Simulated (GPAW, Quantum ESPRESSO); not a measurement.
Consider KF (Pm-3m).

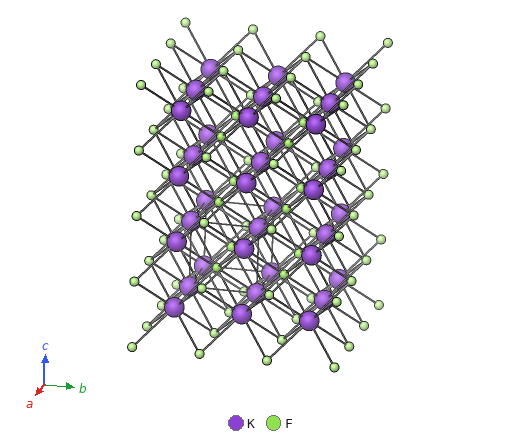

The structure (potassium purple, fluorine green). 2×2×3 cells are drawn. Some periodic images of atoms are drawn too.

```xyz
2
Lattice="3.2590 0.0000 0.0000 0.0000 3.2590 0.0000 0.0000 0.0000 3.2590" Properties=species:S:1:pos:R:3 pbc="T T T"
K     0.0000    0.0000    0.0000
F     1.6295    1.6295    1.6295
```

Absorber: atom 2, with 8 K at 2.82 Å (cubic, site symmetry m-3m). Method: GPAW, LDA, full core hole (charged cell), 8-atom cell with 5.6 Å between holes, 5×5×5 k points, dipole transitions, Gaussian full width 0.9 eV up to 4 eV, rising linearly to 3.5 eV at 25 eV.

**Question.** Predict the near-edge structure at the F K edge.

Main maxima up to 24 eV above the zero (height): 3.4 eV (3.00), 5.1 eV (1.97), 11.3 eV (0.89) and 21.6 eV (2.17). A K edge sees empty p states on the absorber. The total-energy difference plus the lowest empty eigenvalue puts the zero at 689.09 eV. One term is added: -9.89 eV, since the hole is spin-paired here and a spin-polarised one costs that much less in the free atom (computed apart). The photon energy is then 679.20 eV. The functional and the charged cell's background leave an error in such absolute values: in the free atom LDA prices this hole 4.7 eV below PBE (computed apart), and PBE is itself good to a few eV.

The F K spectrum (energy from the lowest empty level; intensity scaled to a mean of 1 over the first 20 eV):

```tsv
E (eV)	intensity
-2.0	0.00
-0.5	0.00
1.0	0.18
2.5	1.49
4.0	2.26
5.5	1.81
7.0	1.15
8.5	0.38
10.0	0.38
11.5	0.88
13.0	0.73
14.5	0.82
16.0	0.90
17.5	0.95
19.0	1.08
20.5	1.81
22.0	2.13
23.5	1.39
25.0	0.85
26.5	0.74
28.0	0.62
29.5	0.53
```

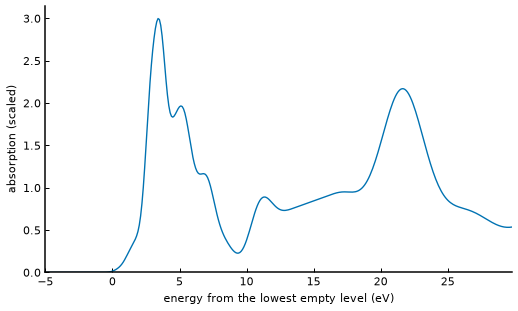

The F K edge.

The holes are only 5.6 Å apart, so the shape is probably not converged with cell size; no larger cell was run here. The mesh is coarse (0.27 Å⁻¹ between points), so small maxima may be mesh ripples. Lifetime broadening is put in by hand, and intensities beyond about 20 eV depend on it and on the partial waves. The structure is a computed Materials Project entry and may be a hypothetical form.

What the underlying runs cost (GPAW, LDA, KF, cutoff 500 eV), all on 4 MPI ranks of Arm Neoverse V2, shared host:

| run | atoms | k-mesh | spectrum's k-mesh | empty bands | core hole | wall time |
| --- | --- | --- | --- | --- | --- | --- |
| SCF | 2 | 8×8×8 | – | – | – | 4.1 s |
| core-level spectrum | 8 | 4×4×4 | 5×5×5 | 85 | FCH | 52 s |

[Banner, clock and machine lines of the logs are left out without a mark of their own.]

[Logs are printed without paths, hosts, clocks, repeated set-up lines and the standing remarks that a program may print on its own settings, such as how far it seeks lower states.]

[Hosts, paths, dates, database ids (printed as entryN), source tags and the programs' standing remarks are cut or masked in the printed files.]

[Lists of maxima count a maximum above −3 eV only where it reaches 4 % of the highest in the window and stands out from its surroundings by 2 % of it (1.5 % where it reaches 55 %); shoulders and weaker maxima are passed over, and of the rest the first, up to two pre-edge ones and the few strongest are named.]

[This study's Quantum ESPRESSO runs used version 7.5.]
